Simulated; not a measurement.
## Molecular dynamics of B2Si2H6F2 (part 1 of 2)

The run: molecular dynamics of B2Si2H6F2. Method and program: RKS PBE-d4/def2-SVP.

The geometry comes from this level: PBE0-D4/def2-TZVP.

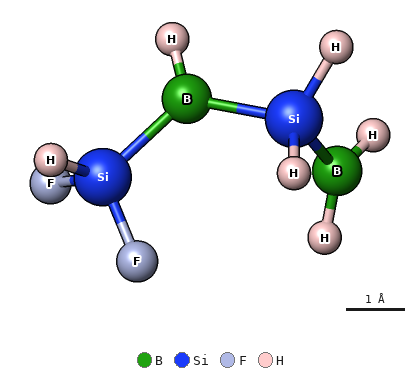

**Figure 1.** The starting structure (ball-and-stick view, seen at a tilt). Bond lengths as drawn: B–H 1.19 to 1.20 Å, B–Si 2.00 to 2.02 Å, F–Si 1.59 to 1.60 Å and H–Si 1.49 Å.

**The input**
```yaml
crystal:
  periodic: [false, false, false]
  atoms:
    - {symbol: B, position_ang: [-0.145911, -2.044182, 0.957126]}
    - {symbol: Si, position_ang: [1.177398, -0.531186, 0.813173]}
    - {symbol: B, position_ang: [0.533089, 0.295409, -0.887201]}
    - {symbol: Si, position_ang: [-0.905691, 1.691721, -0.899608]}
    - {symbol: F, position_ang: [-1.950137, 1.454602, -2.081412]}
    - {symbol: F, position_ang: [-1.761313, 1.652298, 0.446158]}
    - {symbol: H, position_ang: [0.130966, -3.138916, 0.568603]}
    - {symbol: H, position_ang: [-1.239693, -1.844868, 1.391267]}
    - {symbol: H, position_ang: [1.020502, 0.406480, 1.960964]}
    - {symbol: H, position_ang: [2.586883, -1.004132, 0.734019]}
    - {symbol: H, position_ang: [0.995808, -0.060579, -1.930860]}
    - {symbol: H, position_ang: [-0.365102, 3.068252, -1.038328]}
basis:
  gaussian: {orbitals: def2-SVP}
hamiltonian: {xc: {name: PBE}, dispersion: d4}
md: {timestep: 0.5 fs, n_steps: 20, ensemble: nve, temperature: 1000, initial_velocities: maxwell_boltzmann, seed: 439}
```

Hardware: 4 threads of Intel Xeon, 15 GiB of memory available, shared host.

Launched with:
```bash
dft run in.yaml --threads 4 --pin off --events-out ev --progress --plain --max-ram 10444MiB
```

**The program's output**
```
Functional definition: PBE
  name "PBE"
  cite "Perdew, Burke & Ernzerhof, Phys. Rev. Lett. 77, 3865 (1996) doi:10.1103/PhysRevLett.77.3865"
  parent pbe
  parameter kappa = 0.804
  parameter beta = 0.06672455060314922
  exchange = pbe_x(kappa = kappa, mu = beta*pi^2/3)
  correlation = pbe_c(beta = beta)
1344 factors; their error is unknown
mean field evaluation 1: about -22609.3440 eV, gradient 4.5e1 eV
mean field evaluation 2: about -22603.7898 eV, gradient 7.8e1 eV
mean field evaluation 4: about -22613.7449 eV, gradient 3.4e0 eV
mean field evaluation 8: about -22613.7894 eV, gradient 1.3e-1 eV
mean field evaluation 16: about -22613.6953 eV, gradient 2.6e-4 eV
mean field -22613.69530200 eV, -831.0379742354 hartree, gradient 4.7e-5 eV, S^2 0.000000; 0 other end points of the search recorded, 0 dependent functions left out
the calculation of the forces begins
reference -22613.69534432 eV, -831.0379757906 hartree; 31, 31 occupied and 91, 91 virtual orbitals, 1344 factors
md step     0: t =     0.00 fs  T =  1000.0 K  F+E_penalty+E_count = -22613.96994119 eV  E_kin = 1.292600 eV  conserved = -22612.67734120 eV  (28 SCF iters)
these checks for a lower state are left out or cut short: starts, cluster_reference, orbital_swaps, neighbouring_geometries, increment
1344 factors; their error is unknown
mean field -22613.66028776 eV, -831.0366874858 hartree, gradient 1.5e-5 eV, S^2 0.000000; 0 other end points of the search recorded, 0 dependent functions left out
[... from here on the field's lines of each further geometry are left out, up to the last ...]
md step     1: t =     0.50 fs  T =   973.4 K  F+E_penalty+E_count = -22613.93513794 eV  E_kin = 1.258172 eV  conserved = -22612.67696560 eV  (30 SCF iters, 3 dispersion substeps)
md step     2: t =     1.00 fs  T =   926.1 K  F+E_penalty+E_count = -22613.87316941 eV  E_kin = 1.197020 eV  conserved = -22612.67614911 eV  (30 SCF iters, 3 dispersion substeps)
md step     3: t =     1.50 fs  T =   867.9 K  F+E_penalty+E_count = -22613.79700278 eV  E_kin = 1.121884 eV  conserved = -22612.67511919 eV  (30 SCF iters, 3 dispersion substeps)
md step     4: t =     2.00 fs  T =   811.1 K  F+E_penalty+E_count = -22613.72262794 eV  E_kin = 1.048382 eV  conserved = -22612.67424549 eV  (30 SCF iters, 3 dispersion substeps)
md step     5: t =     2.50 fs  T =   765.6 K  F+E_penalty+E_count = -22613.66348668 eV  E_kin = 0.989619 eV  conserved = -22612.67386732 eV  (30 SCF iters, 3 dispersion substeps)
md step     6: t =     3.00 fs  T =   736.0 K  F+E_penalty+E_count = -22613.62545044 eV  E_kin = 0.951359 eV  conserved = -22612.67409096 eV  (30 SCF iters, 3 dispersion substeps)
md step     7: t =     3.50 fs  T =   719.9 K  F+E_penalty+E_count = -22613.60525555 eV  E_kin = 0.930534 eV  conserved = -22612.67472136 eV  (30 SCF iters, 3 dispersion substeps)
md step     8: t =     4.00 fs  T =   710.1 K  F+E_penalty+E_count = -22613.59331864 eV  E_kin = 0.917912 eV  conserved = -22612.67540665 eV  (30 SCF iters, 3 dispersion substeps)
md step     9: t =     4.50 fs  T =   698.7 K  F+E_penalty+E_count = -22613.57893275 eV  E_kin = 0.903080 eV  conserved = -22612.67585317 eV  (30 SCF iters, 3 dispersion substeps)
md step    10: t =     5.00 fs  T =   679.9 K  F+E_penalty+E_count = -22613.55474696 eV  E_kin = 0.878801 eV  conserved = -22612.67594555 eV  (30 SCF iters, 3 dispersion substeps)
md step    11: t =     5.50 fs  T =   652.1 K  F+E_penalty+E_count = -22613.51869111 eV  E_kin = 0.842957 eV  conserved = -22612.67573407 eV  (30 SCF iters, 3 dispersion substeps)
md step    12: t =     6.00 fs  T =   617.4 K  F+E_penalty+E_count = -22613.47343218 eV  E_kin = 0.798085 eV  conserved = -22612.67534727 eV  (31 SCF iters, 3 dispersion substeps)
md step    13: t =     6.50 fs  T =   579.9 K  F+E_penalty+E_count = -22613.42452613 eV  E_kin = 0.749607 eV  conserved = -22612.67491869 eV  (31 SCF iters, 3 dispersion substeps)
md step    14: t =     7.00 fs  T =   544.5 K  F+E_penalty+E_count = -22613.37837464 eV  E_kin = 0.703823 eV  conserved = -22612.67455137 eV  (31 SCF iters, 3 dispersion substeps)
md step    15: t =     7.50 fs  T =   515.5 K  F+E_penalty+E_count = -22613.34059611 eV  E_kin = 0.666289 eV  conserved = -22612.67430688 eV  (31 SCF iters, 3 dispersion substeps)
md step    16: t =     8.00 fs  T =   495.7 K  F+E_penalty+E_count = -22613.31500559 eV  E_kin = 0.640796 eV  conserved = -22612.67420960 eV  (31 SCF iters, 3 dispersion substeps)
md step    17: t =     8.50 fs  T =   486.6 K  F+E_penalty+E_count = -22613.30317207 eV  E_kin = 0.628915 eV  conserved = -22612.67425668 eV  (31 SCF iters, 3 dispersion substeps)
md step    18: t =     9.00 fs  T =   487.4 K  F+E_penalty+E_count = -22613.30443889 eV  E_kin = 0.630013 eV  conserved = -22612.67442576 eV  (29 SCF iters, 3 dispersion substeps)
md step    19: t =     9.50 fs  T =   496.4 K  F+E_penalty+E_count = -22613.31627554 eV  E_kin = 0.641592 eV  conserved = -22612.67468378 eV  (32 SCF iters, 3 dispersion substeps)
the calculation of the forces begins
reference -22613.06127653 eV, -831.0146742290 hartree; 31, 31 occupied and 91, 91 virtual orbitals, 1344 factors
1344 factors; their error is unknown
mean field evaluation 192: about -22613.0612 eV, gradient 3.4e-3 eV
mean field -22613.06123401 eV, -831.0146726665 hartree, gradient 1.9e-5 eV, S^2 0.000000; 1 other end points of the search recorded, 0 dependent functions left out
the calculation of the forces begins
reference -22613.06127653 eV, -831.0146742290 hartree; 31, 31 occupied and 91, 91 virtual orbitals, 1344 factors
md step    20: t =    10.00 fs  T =   510.5 K  F+E_penalty+E_count = -22613.33481796 eV  E_kin = 0.659829 eV  conserved = -22612.67498865 eV  (29 SCF iters, 3 dispersion substeps)
```

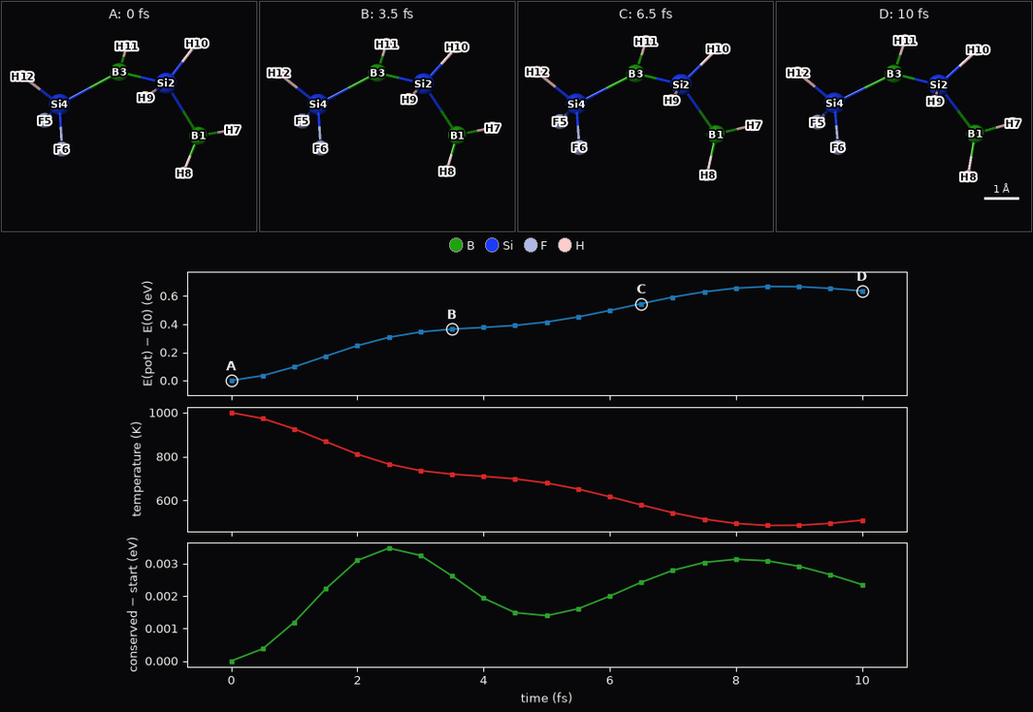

**Figure 2.** Frames of the molecular dynamics (ball-and-stick, seen at a tilt) above the curves, on which the letters mark them. The trajectory kept here has 21 frames over 10 fs. The temperature starts at 1000 K, ranges from 487 to 1000 K and averages 551 K over the second half. The potential energy ends 0.635 eV above its first value. The conserved quantity stays within 0.0035 eV. After an unweighted best fit of the last frame on the first, the root-mean-square displacement is 0.21 Å, and H9 has moved furthest (0.37 Å).

```
Total energy: -22613.33486047 eV, -831.0247282535 hartree
Atom 0 at    -0.067798    -2.086743     0.949681 Å, force    -1.488490    -1.105840     1.734592 eV/Å
Atom 1 at     1.103084    -0.490340     0.803516 Å, force     1.684378    -0.637852     1.032672 eV/Å
Atom 2 at     0.495839     0.293175    -0.849513 Å, force     1.403953     0.078800    -0.866750 eV/Å
Atom 3 at    -0.862750     1.695417    -0.909059 Å, force    -0.426219    -0.318354    -2.782796 eV/Å
Atom 4 at    -2.023511     1.488894    -2.088721 Å, force     0.622379     0.004214     0.423112 eV/Å
Atom 5 at    -1.702434     1.623328     0.421772 Å, force    -1.101726     0.169672     2.135965 eV/Å
Atom 6 at     0.443927    -3.184501     0.691184 Å, force    -0.464536     0.400647    -0.217362 eV/Å
Atom 7 at    -1.153439    -2.051426     1.708517 Å, force     1.376851    -0.019678    -1.338381 eV/Å
Atom 8 at     1.112192     0.034238     2.228705 Å, force    -0.526411     0.406343    -0.236651 eV/Å
Atom 9 at     2.485037    -1.221931     0.844552 Å, force    -0.508772     0.471569    -0.445325 eV/Å
Atom 10 at     1.256857    -0.043671    -1.787263 Å, force    -0.822547     0.076644     0.359999 eV/Å
Atom 11 at    -0.306110     3.032608    -1.194587 Å, force     0.251140     0.473835     0.200927 eV/Å
Dipole moment:     0.328591    -0.074570     0.056209 e Å
```

**Trajectory as extended XYZ (Å, eV, eV/Å), 17 of the 21 frames kept, from step=0 to step=20**
```
12
Properties=species:S:1:pos:R:3:forces:R:3 step=0 time_fs=0.0 energy=-22613.96994 temperature=1000.0
B    -0.1459   -2.0442    0.9571    0.2267   0.3030  -0.0426
Si    1.1774   -0.5312    0.8132   -0.1536  -0.0195  -0.1484
B     0.5331    0.2954   -0.8872   -0.1880   0.0919   0.3034
Si   -0.9057    1.6917   -0.8996    1.5677   0.0282  -0.0721
F    -1.9501    1.4546   -2.0814   -0.9866  -0.2518  -1.1841
F    -1.7613    1.6523    0.4462   -0.7954  -0.0742   1.3514
H     0.1310   -3.1389    0.5686    0.1519  -0.4413  -0.1700
H    -1.2397   -1.8449    1.3913   -0.4477   0.1161   0.1892
H     1.0205    0.4065    1.9610   -0.0565   0.1998   0.2565
H     2.5869   -1.0041    0.7340    0.3033  -0.1246  -0.0245
H     0.9958   -0.0606   -1.9309    0.2145  -0.1600  -0.4103
H    -0.3651    3.0683   -1.0383    0.1639   0.3324  -0.0487
12
Properties=species:S:1:pos:R:3:forces:R:3 step=1 time_fs=0.5 energy=-22613.93514 temperature=973.4
B    -0.1439   -2.0457    0.9566    0.7897   0.2609  -0.1873
Si    1.1736   -0.5296    0.8117   -0.2520   0.2003   0.1427
B     0.5307    0.2946   -0.8859   -0.2289   0.2158   0.5366
Si   -0.9049    1.6913   -0.8983    1.6835   0.2199  -0.4328
F    -1.9533    1.4565   -2.0811   -0.9192  -0.2387  -1.1041
F    -1.7567    1.6508    0.4420   -0.9240  -0.0589   1.5720
H     0.1470   -3.1363    0.5808    0.1725  -0.5377  -0.2301
H    -1.2088   -1.8601    1.3998   -1.0676   0.2205   0.4209
H     1.0303    0.3957    1.9959   -0.0669   0.0216  -0.0184
H     2.5722   -1.0124    0.7445    0.4394  -0.1694  -0.0606
H     1.0087   -0.0554   -1.9129    0.2918  -0.2405  -0.6412
H    -0.3587    3.0791   -1.0515    0.0817   0.1061   0.0022
12
Properties=species:S:1:pos:R:3:forces:R:3 step=2 time_fs=1.0 energy=-22613.87317 temperature=926.1
B    -0.1416   -2.0471    0.9560    1.3393   0.1929  -0.3572
Si    1.1697   -0.5280    0.8102   -0.3245   0.3969   0.4262
B     0.5282    0.2939   -0.8845   -0.2565   0.3226   0.7230
Si   -0.9040    1.6909   -0.8971    1.7851   0.4027  -0.7977
F    -1.9566    1.4584   -2.0810   -0.8449  -0.2243  -1.0175
F    -1.7521    1.6494    0.4380   -1.0497  -0.0441   1.7882
H     0.1634   -3.1349    0.5925    0.1839  -0.5954  -0.2758
H    -1.1805   -1.8748    1.4093   -1.6641   0.3113   0.6643
H     1.0399    0.3850    2.0308   -0.0830  -0.1381  -0.2862
H     2.5586   -1.0211    0.7549    0.5552  -0.2084  -0.0940
H     1.0222   -0.0509   -1.8964    0.3565  -0.3054  -0.8281
H    -0.3521    3.0903   -1.0647    0.0028  -0.1108   0.0549
12
Properties=species:S:1:pos:R:3:forces:R:3 step=4 time_fs=2.0 energy=-22613.72263 temperature=811.1
B    -0.1362   -2.0498    0.9545    2.1044   0.0130  -0.6326
Si    1.1620   -0.5247    0.8074   -0.3628   0.6904   0.9333
B     0.5230    0.2926   -0.8812   -0.2285   0.4593   0.8871
Si   -0.9017    1.6901   -0.8949    1.9284   0.7160  -1.5156
F    -1.9635    1.4620   -2.0810   -0.6798  -0.1929  -0.8297
F    -1.7435    1.6464    0.4308   -1.2848  -0.0160   2.1952
H     0.1975   -3.1365    0.6139    0.1685  -0.5849  -0.3236
H    -1.1370   -1.9019    1.4337   -2.4841   0.4056   1.0437
H     1.0586    0.3623    2.0980   -0.1312  -0.3811  -0.7599
H     2.5356   -1.0401    0.7749    0.6987  -0.2564  -0.1526
H     1.0520   -0.0441   -1.8697    0.4042  -0.3670  -1.0044
H    -0.3390    3.1112   -1.0906   -0.1330  -0.4859   0.1591
```

Run time: the run behind this (12 atoms in its input) took 22 s of wall time on 4 threads of Intel Xeon Platinum 8488C. The machine was shared with other jobs. The program was a development build.
